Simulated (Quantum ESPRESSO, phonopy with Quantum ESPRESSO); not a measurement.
Below: the vibrational modes at Γ of SiC, space group F-43m.

Level of theory: DFT LDA, scalar-relativistic, plane waves, GBRV ultrasoft pseudopotentials, in phonopy with Quantum ESPRESSO 4.10.0 / 7.5. Settings: cutoff 45 Ry, 9×9×9 k-mesh, fixed occupations, 3×3×3 supercell, supercell k mesh 3×3×3, displacement 0.02 Å.

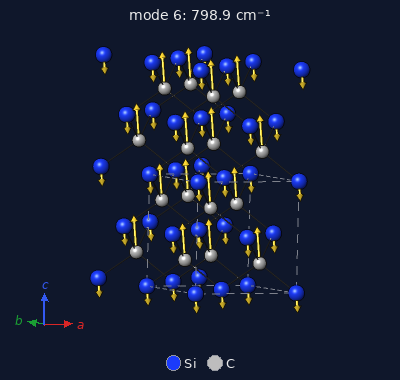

Displacement patterns of mode 6 at Γ; arrows are exaggerated. Bonds to atoms that aren't drawn are left out. 1×2×2 conventional cells are drawn. Some periodic images of atoms are drawn too.

Describe the result.

The highest mode in this list at Γ, 798.9 cm⁻¹, is mostly motion of C (70 % of the kinetic energy). 2 atoms give 6 modes, of which three are translations at zero and 3 are optical. In the optical mode the centre of mass rests, so C takes the share M(Si)/(M(C) + M(Si)) = 70 % of the kinetic energy.

Measured cost of this study's runs, whether or not they are used above (LDA, SiC, cutoff 45 Ry), on shared hosts:

| program | run | atoms | k-mesh | supercell | hardware | wall time |
| --- | --- | --- | --- | --- | --- | --- |
| Quantum ESPRESSO's pw.x | SCF | 2 | 8×8×8 | – | 8 MPI ranks of Arm Neoverse V2 | 1.4 s |
| Quantum ESPRESSO's pw.x | cell relaxation | 2 | 10×10×10 | – | 8 MPI ranks of Arm Neoverse V2 | 4.4 s |
| Quantum ESPRESSO's pw.x | SCF | 2 | 12×12×12 | – | 8 MPI ranks of Arm Neoverse V2 | 2.1 s |
| Quantum ESPRESSO's ph.x | phonons by linear response | 2 | 12×12×12 | – | 8 MPI ranks of Arm Neoverse V2 | 16 s |
| Quantum ESPRESSO's pw.x | SCF | 54 in the unit cell | 3×3×3 | 3×3×3 | 4 MPI ranks of Arm Neoverse V2 | 12 min |

Each time is that of one step. Some steps read the files of earlier runs, which need not all be listed here.

[Hosts, paths, dates, database ids (printed as entryN), source tags and the programs' standing remarks are cut or masked in the printed files.]

[A step with changed settings may run another functional than the one named; its input shows which.]
